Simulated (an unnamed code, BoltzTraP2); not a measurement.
## Band extrema and thermoelectric coefficients of LiCl

Wanted: the gap, valleys, effective masses and constant-relaxation-time transport of LiCl.

Method: DFT LDA, scalar-relativistic, plane waves, PAW, in the unnamed code.

## 1. The starting structure

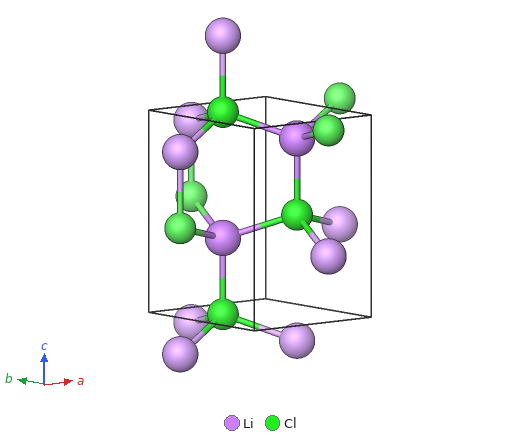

The starting structure, seen from a free direction (lithium purple, chlorine green). Some periodic images of atoms are drawn too.

## 2. A first look on a coarse mesh

A coarse mesh with broad smearing shows cheaply whether there is a gap and how far the cell is from rest. The later settings follow from it.

Contents of input.yaml:

```yaml
crystal:
  lattice:
    - [3.924882, 0.0, 0.0]
    - [-1.962441, 3.399048, 0.0]
    - [0.0, 0.0, 6.357161]
  atoms:
    - { symbol: Li, position: [0.666667, 0.333333, 0.876017] }
    - { symbol: Li, position: [0.333333, 0.666667, 0.376017] }
    - { symbol: Cl, position: [0.666667, 0.333333, 0.498984] }
    - { symbol: Cl, position: [0.333333, 0.666667, 0.998984] }
kpoints:
  mp_grid: { grid: [6, 6, 4] }
hamiltonian:
  xc: lda
scf:
  occupations: { method: gaussian, width: 0.1 }
output:
  forces: true
  stress: true
  eigenvalues: true
```

Started as:

```console
dft run input.yaml --threads 2 --pin off --max-ram 5120MiB --backend cpu --events-out ev --progress --plain --runs-dir out
```

Numbers of over 12 decimals in the logs are rounded to 6 here.

Output:

```text
Warning: the atoms were moved onto the symmetric positions of the space group found under crystal.symmetry.tolerance 1.0e-5 (fractional; no operation is sought that the atoms, as they stand in a round, miss by more than twice it, and no atom is moved by as much as it), and the run uses the moved positions. Before a round's move an operation carried an atom to 3.92e-6 Å from where it should land, the largest such dist [...]
Engine: dft, x86_64-unknown-linux-gnu
Pseudopotentials: kind: paw
Pseudopotential: Li, paw, valence charge 3, recommended cutoff 420 eV (normal), Li.paw
Pseudopotential: Cl, paw, valence charge 7, recommended cutoff 420 eV (normal), Cl.paw
Functional definition: SPW92
  exchange = slater_x
  correlation = pw_c
Crystal: 4 atoms, lattice volume = 84.810 Å³
Basis set: ecut = 420 eV, 1701 PW (Γ)
Bands: 14, of which v1, the nominal top of the filled ones, is band 10 counted from 1 (9 counted from 0)
Symmetry: 12 space group operations
Space group: P63mc (ITA 186), of the structure as read, at distance tolerance 4.4e-5 Å
k-points: 21 of 144 (time reversal used)
Non-local potential: Li, projectors of the file, l = 0: 3, l = 1: 2, l = 2: 1
Non-local potential: Cl, projectors of the file, l = 0: 2, l = 1: 2, l = 2: 2
PAW form: soft (Blöchl's): semilocal exchange-correlation on the pseudo side does not see the compensation charge
PAW frozen core: Cl, regenerated for the run's functional, and the local potential with it (the file was generated under x = pbe(κ = 0.804, μ = 0.219515), c = pbe(β = 0.066725))
PAW one-centre angular grid: Li, 110 points (default); XC on 64 Gauss nodes
PAW one-centre angular grid: Cl, 110 points (default); XC on 64 Gauss nodes
Initial density: superposition of atomic densities (neutral atoms: chi_scale 0, normalization atom), corrected by the library's trained network
Initial wavefunctions: pseudopotential atomic-orbital guess
Functional: x = slater, c = lda
SCF iter   1: F=—  HF=-2498.745820 eV  |F-HF|=—  |Δ(HF+E_count)|=         —  Δρ=6.11e-3  dr2=2.84e-2  ethr=1.77e-3  ⟨swp⟩=5.3  Hψ=1473  notcnv=0
preconditioner: auto → Resta (q_TF=auto, 2.144 Å⁻¹)  ε∞=2.8  [insulator: Δε(μ)=5.439 eV  Ē_g=12.122 eV  σ=0.100 eV  W_gap=1.00  n_scr=22 (ndim 8)  ℏωp=16.1 eV  f_vac=0.050  D(μ)=0.00/eV (n_scr^D=0)  ε∞_Penn≈2.8]
SCF iter   2: F=—  HF=-2498.731403 eV  |F-HF|=—  |Δ(HF+E_count)|=   1.44e-2  Δρ=2.99e-3  dr2=5.69e-3  ethr=1.42e-4  ⟨swp⟩=2.0  Hψ=672  notcnv=0
SCF iter   3: F=—  HF=-2498.728535 eV  |F-HF|=—  |Δ(HF+E_count)|=   2.87e-3  Δρ=4.91e-4  dr2=2.33e-4  ethr=2.84e-5  ⟨swp⟩=2.2  Hψ=360  notcnv=0
SCF iter   4: F=—  HF=-2498.728526 eV  |F-HF|=—  |Δ(HF+E_count)|=   8.05e-6  Δρ=1.11e-4  dr2=9.84e-6  ethr=1.16e-6  ⟨swp⟩=2.0  Hψ=443  notcnv=0
SCF iter   5: F=—  HF=-2498.728543 eV  |F-HF|=—  |Δ(HF+E_count)|=   1.70e-5  Δρ=2.12e-5  dr2=4.30e-7  ethr=4.92e-8  ⟨swp⟩=2.0  Hψ=376  notcnv=0
SCF iter   6: F=-2498.728544 eV  HF=-2498.728544 eV  |F-HF|=7.11e-9  |Δ(HF+E_count)|=   5.81e-7  Δρ=2.53e-6  dr2=8.18e-9  ethr=5.00e-10  ⟨swp⟩=5.0  Hψ=1322  notcnv=0
SCF 1 converged in 6 iterations: F = -2498.728544 eV  dr2 = 8.18e-9
  greatest PAW one-centre occupation: 1.000 electrons in one spin orbital (limit 2), on the Li atom at site 1 (counted from 0), in its partial waves of l = 0
SCF converged after 6 iterations
Free energy (F): -2498.728544 eV
Harris-Foulkes:  -2498.728544 eV  (|F-HF|=7.11e-9)
Internal energy: -2498.728544 eV  (E = F + TS)
E sigma→0 (E₀):  -2498.728544 eV
Fermi energy:    2.089709 eV
--- Per-component energies (eV) ---
  E_band       = -241.042074
  E_kinetic    = 365.626423
  E_local      = -809.039624  (includes V_loc(G=0)·N_el)
  E_nonlocal   = -5.571937
  E_hartree    = 249.031925
  E_xc         = -233.004100
  E_vxc        = -270.534611  (∫ρ·V_xc dr)
  E_paw        = -1287.728179  (= ΣΔE_a)
  E_vpaw       = -19.586876  (= ΣTr[D̂ρ^β])
  E_aug_tail   = 0.000221  (compensation charges beyond the density's cutoff)
  E_ewald      = -778.424258
  E_core_change = 0.380983  (= ΣΔE_core)
  E_smearing   = -0.000000  (= −TS)
  E_closure    = 0.000000  (closes the sum)
  Σ components = -2498.728544   (vs F -2498.728544, Δ=0.00e0)
--- Forces (eV/Å), atoms counted from 1 ---
  atom   1  Li    -0.00000000     0.00000000     0.01563343
  atom   2  Li     0.00000000    -0.00000000     0.01563343
  atom   3  Cl    -0.00000000    -0.00000000    -0.01564223
  atom   4  Cl    -0.00000000     0.00000000    -0.01564223
  max |Σ_I F_I| component: 1.76e-5 eV/Å
--- Stress (GPa, compression-positive) ---
       -2.670316       0.000000      -0.000000
        0.000000      -2.670316       0.000000
       -0.000000       0.000000      -2.835839
  P = ⅓ Tr σ = -2.7255 GPa (-27.255 kbar)
--- Band table (eV; the first three rows and the last of 21) ---
  k-point 0: bands = [... 6 lower, -1.0003, -0.6866, -0.6866, -0.6680, 4.8475, 7.1326, 8.9790, 8.9790]
  k-point 1: bands = [... 6 lower, -0.9559, -0.9559, -0.7341, -0.7341, 5.2696, 6.8900, 8.9984, 8.9984]
  k-point 2: bands = [... 6 lower, -0.8466, -0.8466, -0.8466, -0.8466, 6.1594, 6.1594, 9.1540, 9.1540]
  k-point 20: bands = [... 6 lower, -2.0611, -2.0611, -1.0777, -1.0777, 7.6616, 7.6616, 7.7823, 7.7823]
```

Run time: 4.5 s. Hardware: 2 threads of Intel Xeon Platinum 8259CL at 2.50GHz (Skylake/Cascade Lake), shared host; peak memory 0.38 GiB.

In the SCF lines HF is the Harris–Foulkes energy and dr2 the Hartree energy of the density residual, in eV; the loop may stop once dr2 is under the threshold and the program's other checks hold. Hψ counts applications of the Hamiltonian.

Numbers from this step:

| Item | Value |
| --- | --- |
| free energy | -2498.7285 eV |
| pressure | -2.725 GPa |
| energy per atom | -624.6821 eV |
| volume per atom | 21.20 Å³ |
| VBM k | 0, 0, 0 |
| CBM k | 0, 0, 0 |
| gap on the ground-state mesh | 5.516 eV |
| direct gap on the ground-state mesh | 5.516 eV |

The cell starts stretched (-2.7 GPa), and the mesh shows a gap of 5.52 eV.

## 3. Relaxing the structure

Band edges move by tens of meV for each per cent of volume, so cell and ions are relaxed before anything is read from the bands.

input.yaml, the sections that differ from step 2:

```yaml
kpoints:
  mp_grid: { grid: [9, 9, 4] }
scf:
  occupations: { method: gaussian, width: 0.02 }
relax:
  adjacent_minimum: "off"
  f_tol: 0.005
  max_steps: 80
  cell: { stress_tol: 0.05 }
# crystal, hamiltonian, output: as in step 2
```

Output:

```text
[...]
Crystal: 4 atoms, lattice volume = 84.810 Å³
Basis set: ecut = 420 eV, 1701 PW (Γ)
Bands: 14, of which v1, the nominal top of the filled ones, is band 10 counted from 1 (9 counted from 0)
Symmetry: 12 space group operations
[...]
k-points: 36 of 324 (time reversal used)
[...]
SCF iter   1: F=—  HF=-2498.745853 eV  |F-HF|=—  |Δ(HF+E_count)|=         —  Δρ=6.11e-3  dr2=2.84e-2  ethr=1.77e-3  ⟨swp⟩=5.2  Hψ=2668  notcnv=0
[...]
SCF iter   6: F=-2498.728560 eV  HF=-2498.728560 eV  |F-HF|=7.66e-9  |Δ(HF+E_count)|=   5.63e-7  Δρ=2.51e-6  dr2=7.75e-9  ethr=5.00e-10  ⟨swp⟩=5.0  Hψ=2254  notcnv=0
SCF 1 converged in 6 iterations: F = -2498.728560 eV  dr2 = 7.75e-9
[...]
relax step   1: F+E_penalty+E_count = -2498.72856018 eV  Δ(F+E_penalty+E_count) = +0.000e0 eV  max|allowed force component| = 1.562e-2 eV/Å  Δτ_max = 0.0000 Å  P = -2.726 GPa  Ω = 84.810 Å³  (6 SCF iters, dr2 threshold 1.00e-7 eV, accepted)
Crystal: 4 atoms, lattice volume = 79.918 Å³
Basis set: ecut = 420 eV, 1557 PW (Γ)
[...]
iter 1 solved again at ethr=1.57e-5 eV; its pass at ethr=3.10e-3 eV (dr2=3.14e-3 eV) is discarded
[...]
SCF iter   5: F=-2498.794952 eV  HF=-2498.794952 eV  |F-HF|=2.69e-8  |Δ(HF+E_count)|=   4.96e-7  Δρ=8.23e-6  dr2=5.05e-8  ethr=2.00e-9  ⟨swp⟩=5.0  Hψ=2348  notcnv=0
SCF 2 converged in 5 iterations: F = -2498.794952 eV  dr2 = 5.05e-8
relax step   2: F+E_penalty+E_count = -2498.79495162 eV  Δ(F+E_penalty+E_count) = -6.639e-2 eV  max|allowed force component| = 1.220e-2 eV/Å  Δτ_max = 0.0049 Å  P = -1.514 GPa  Ω = 79.918 Å³  energy of the carried Pulay correction = +1.030e-4 eV  (5 SCF iters, dr2 threshold 4.00e-7 eV, accepted)
Crystal: 4 atoms, lattice volume = 74.529 Å³
Basis set: ecut = 420 eV, 1461 PW (Γ)
[...]
SCF iter   5: F=-2498.816282 eV  HF=-2498.816282 eV  |F-HF|=1.29e-8  |Δ(HF+E_count)|=   5.76e-7  Δρ=3.97e-6  dr2=1.58e-8  ethr=2.00e-9  ⟨swp⟩=5.0  Hψ=2229  notcnv=0
SCF 3 converged in 5 iterations: F = -2498.816282 eV  dr2 = 1.58e-8
relax step   3: F+E_penalty+E_count = -2498.81628168 eV  Δ(F+E_penalty+E_count) = -2.133e-2 eV  max|allowed force component| = 7.326e-3 eV/Å  Δτ_max = 0.0075 Å  P = +0.399 GPa  Ω = 74.529 Å³  energy of the carried Pulay correction = +2.238e-4 eV  (5 SCF iters, dr2 threshold 4.00e-7 eV, accepted)
[...]
relax step   4: F+E_penalty+E_count = -2498.81751167 eV  Δ(F+E_penalty+E_count) = -1.230e-3 eV  max|allowed force component| = 8.639e-3 eV/Å  Δτ_max = 0.0059 Å  P = +0.007 GPa  Ω = 75.469 Å³  energy of the carried Pulay correction = +2.021e-4 eV  (4 SCF iters, dr2 threshold 4.00e-7 eV, accepted)
[...]
relax step   5: F+E_penalty+E_count = -2498.81755388 eV  Δ(F+E_penalty+E_count) = -4.221e-5 eV  max|allowed force component| = 1.290e-3 eV/Å  Δτ_max = 0.0011 Å  P = -0.007 GPa  Ω = 75.503 Å³  energy of the carried Pulay correction = +2.013e-4 eV  (4 SCF iters, dr2 threshold 1.43e-8 eV, accepted)
[...]
SCF iter   4: F=-2498.817325 eV  HF=-2498.817325 eV  |F-HF|=1.36e-12  |Δ(HF+E_count)|=  9.55e-11  Δρ=1.65e-7  dr2=1.89e-11  ethr=1.00e-12  ⟨swp⟩=4.4  Hψ=1702  notcnv=0
SCF 6 converged in 4 iterations: F = -2498.817325 eV  dr2 = 1.89e-11
relax step   6: F+E_penalty+E_count = -2498.81732508 eV  Δ(F+E_penalty+E_count) = +2.288e-4 eV  max|allowed force component| = 1.301e-3 eV/Å  Δτ_max = 0.0000 Å  P = -0.005 GPa  Ω = 75.503 Å³  stress off target by 9.25e-3 GPa  SCF on the basis re-selected at this cell (its energy is not comparable with the rows above)  (4 SCF iters)
basis re-selected at this cell: Δ(F+E_penalty+E_count) = +2.288e-4 eV, ΔP = +0.002 GPa vs the last step (what re-selecting the basis moved, of the pressure what is left beyond the Pulay correction that the steps carried, after the strain that the cell walked since its last selection, with what the two solves' SCF thresholds leave and, on support functions, any second-order correction that the steps lacked; it is no m [...]
SCF converged after 4 iterations
Free energy (F): -2498.817325 eV
[...]
Internal energy: -2498.817325 eV  (E = F + TS)
E sigma→0 (E₀):  -2498.817325 eV
Fermi energy:    3.132339 eV
[...]
--- Forces (eV/Å), atoms counted from 1 ---
  atom   1  Li    -0.00000000     0.00000000     0.00130027
  atom   2  Li     0.00000000    -0.00000000     0.00130027
  atom   3  Cl     0.00000000    -0.00000000    -0.00130086
  atom   4  Cl     0.00000000     0.00000000    -0.00130086
  max |Σ_I F_I| component: 1.18e-6 eV/Å
--- Stress (GPa, compression-positive) ---
       -0.002704       0.000000       0.000000
        0.000000      -0.002704      -0.000000
        0.000000      -0.000000      -0.009249
  P = ⅓ Tr σ = -0.0049 GPa (-0.049 kbar)
--- Band table (eV; the first three rows and the last of 36) ---
  k-point 0: bands = [... 6 lower, -0.3180, 0.0883, 0.0883, 0.2024, 6.0623, 8.2847, 9.8140, 9.8140]
  k-point 1: bands = [... 6 lower, -0.2609, -0.2558, 0.0264, 0.0264, 6.5161, 8.0840, 9.8248, 9.8248]
  k-point 2: bands = [... 6 lower, -0.1197, -0.1197, -0.1197, -0.1197, 7.4222, 7.4222, 10.0457, 10.0457]
  k-point 35: bands = [... 6 lower, -1.5670, -1.5670, -0.3031, -0.3031, 8.6392, 8.6392, 8.8339, 8.8339]
--- Relaxed structure (5 steps of the walk, 5 accepted, 1 SCFs on fresh bases) ---
  F+E_penalty+E_count = -2498.81732508 eV   max|allowed force component| = 1.301e-3 eV/Å   (the final SCF, on the basis selected at the relaxed cell)
  cell:  # Å, volume = 75.5033 Å³
    - [3.798204, 4.688038743584813e-18, 0]
    - [-1.899102, 3.289341, 0]
    - [0, 0, 6.043360]
  atoms:
    - { symbol: Li, position: [0.666667, 0.333333, 0.878726] }
    - { symbol: Li, position: [0.333333, 0.666667, 0.378726] }
    - { symbol: Cl, position: [0.666667, 0.333333, 0.496275] }
    - { symbol: Cl, position: [0.333333, 0.666667, 0.996275] }
```

Wall time 11 s (2 threads); peak memory 0.44 GiB.

Relaxation path:

```tsv
step	energy less that of the first step (eV)	largest force component (eV/Å)	pressure (GPa)	volume (Å³)
1	0.0000	0.0156	-2.73	84.81
2	-0.0664	0.0122	-1.51	79.92
3	-0.0877	0.0073	0.40	74.53
4	-0.0890	0.0086	0.01	75.47
5	-0.0890	0.0013	-0.01	75.50
6*	-0.0888	0.0013	0.00	75.50
```

Relaxation steps marked * repeat the geometry before them on a plane-wave basis chosen anew for their cell, so energy and pressure can jump there.

Forces are held to the 12 operations that the run works with; a distortion that breaks them can't arise in this run.

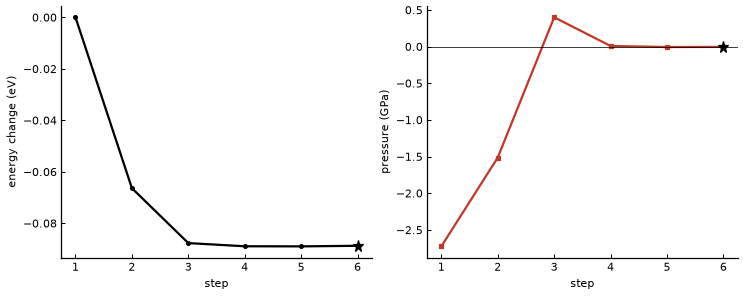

Energy and pressure along the relaxation. Stars mark steps on a basis chosen anew.

```tsv
conventional cell, symmetrised	before	after	change
a (Å)	3.925	3.798	-3.2 %
b (Å)	3.925	3.798	-3.2 %
c (Å)	6.357	6.043	-4.9 %
volume (Å³/atom)	21.20	18.88	-11.0 %
```

The atoms that moved most (Å, as changes of fractional coordinates times the final cell):

```tsv
atom	dx	dy	dz	length
Li2	0.000	0.000	0.016	0.016
Cl4	0.000	0.000	-0.016	0.016
Cl3	0.000	0.000	-0.016	0.016
Li1	0.000	0.000	0.016	0.016
```

This step gave:

| Item | Value |
| --- | --- |
| free energy | -2498.8173 eV |
| pressure | -0.004885 GPa |
| energy per atom | -624.7043 eV |
| volume per atom | 18.88 Å³ |
| gap on the ground-state mesh | 5.860 eV |
| direct gap on the ground-state mesh | 5.860 eV |

The relaxation ends with a largest force component of 0.0013 eV/Å and a pressure of 0.00 GPa.

## 4. Relaxing the structure

This relaxation starts from the cell in which the run before ended, with a plane-wave basis chosen for that cell.

input.yaml, the sections that differ from step 3:

```yaml
crystal:
  lattice:
    - [3.7982039806, 0.0, 0.0]
    - [-1.8991019903, 3.2893411359, 0.0]
    - [0.0, 0.0, 6.0433601828]
  atoms:
    - { symbol: Li, position: [0.6666666667, 0.3333333333, 0.8787260396] }
    - { symbol: Li, position: [0.3333333333, 0.6666666667, 0.3787260396] }
    - { symbol: Cl, position: [0.6666666667, 0.3333333333, 0.4962749604] }
    - { symbol: Cl, position: [0.3333333333, 0.6666666667, 0.9962749604] }
output:
  forces: true
  stress: true
  eigenvalues: true
  write_density: true
  write_potential: true
  elf: true
  volumetric_format: npy
# kpoints, hamiltonian, scf, relax: as in step 3
```

Output:

```text
[...]
Crystal: 4 atoms, lattice volume = 75.503 Å³
Basis set: ecut = 420 eV, 1461 PW (Γ)
Bands: 14, of which v1, the nominal top of the filled ones, is band 10 counted from 1 (9 counted from 0)
Symmetry: 12 space group operations
[...]
k-points: 36 of 324 (time reversal used)
[...]
--- Relaxed structure (1 steps of the walk, 1 accepted, 1 SCFs on fresh bases) ---
[...]
cell:  # Å, volume = 75.5033 Å³
    - [3.798204, 0.0, 0.0]
    - [-1.899102, 3.289341, 0.0]
    - [0.0, 0.0, 6.0433601828]
  atoms:
    - { symbol: Li, position: [0.666667, 0.333333, 0.8787260396] }
    - { symbol: Li, position: [0.333333, 0.666667, 0.3787260396] }
    - { symbol: Cl, position: [0.666667, 0.333333, 0.496275] }
    - { symbol: Cl, position: [0.333333, 0.666667, 0.996275] }
[key lines of the parts left out:]
SCF converged after 4 iterations
Free energy (F): -2498.817325 eV
Fermi energy:    3.132342 eV
P = ⅓ Tr σ = -0.0049 GPa (-0.049 kbar)
```

The job ended after 3.9 s (2 threads; peak memory 0.43 GiB).

Little changed from the start: no atom moved by 0.005 Å and no cell edge by 0.1 %.

This step gave:

* pressure: -0.004880 GPa

## 5. Tighter thresholds

The runs that follow take small differences, which need a base closer to rest than an ordinary relaxation gives.

input.yaml, the sections that differ from step 4:

```yaml
scf:
  occupations: { method: fixed }
output:
  forces: true
  stress: true
  eigenvalues: true
relax:
  adjacent_minimum: "off"
  f_tol: 0.001
  max_steps: 60
  cell: { stress_tol: 0.01 }
# crystal, kpoints, hamiltonian: as in step 4
```

Output:

```text
[...]
Crystal: 4 atoms, lattice volume = 75.503 Å³
Basis set: ecut = 420 eV, 1461 PW (Γ)
Bands: 14, of which v1, the nominal top of the filled ones, is band 10 counted from 1 (9 counted from 0)
Symmetry: 12 space group operations
[...]
k-points: 36 of 324 (time reversal used)
[...]
--- Relaxed structure (3 steps of the walk, 3 accepted, 1 SCFs on fresh bases) ---
[...]
cell:  # Å, volume = 75.4814 Å³
    - [3.799213, 0, 0]
    - [-1.899606, 3.290215, 0]
    - [0, 0, 6.038403]
  atoms:
    - { symbol: Li, position: [0.666667, 0.333333, 0.878901] }
    - { symbol: Li, position: [0.333333, 0.666667, 0.378901] }
    - { symbol: Cl, position: [0.666667, 0.333333, 0.496100] }
    - { symbol: Cl, position: [0.333333, 0.666667, 0.996100] }
[key lines of the parts left out:]
SCF converged after 4 iterations
Free energy (F): -2498.817330 eV
Fermi energy:    0.208487 eV
P = ⅓ Tr σ = 0.0029 GPa (0.029 kbar)
```

The job ended after 6.8 s (2 threads; peak memory 0.43 GiB; 13 s of CPU time).

Little changed from the start: no atom moved by 0.005 Å and no cell edge by 0.1 %.

This step gave:

```
pressure                            : 0.002901 GPa
volume per atom                     : 18.87 Å³
gap on the ground-state mesh        : 5.857 eV
direct gap on the ground-state mesh : 5.857 eV
```

(Part 1 of 3 ends here.)

[Launcher and loader lines and one remark on files are left out of these logs.]

[Logs are printed without paths, hosts, clocks, repeated set-up lines and the standing remarks that a program may print on its own settings, such as how far it seeks lower states.]

[Hosts, paths, dates, database ids (printed as entryN), source tags and the programs' standing remarks are cut or masked in the printed files.]
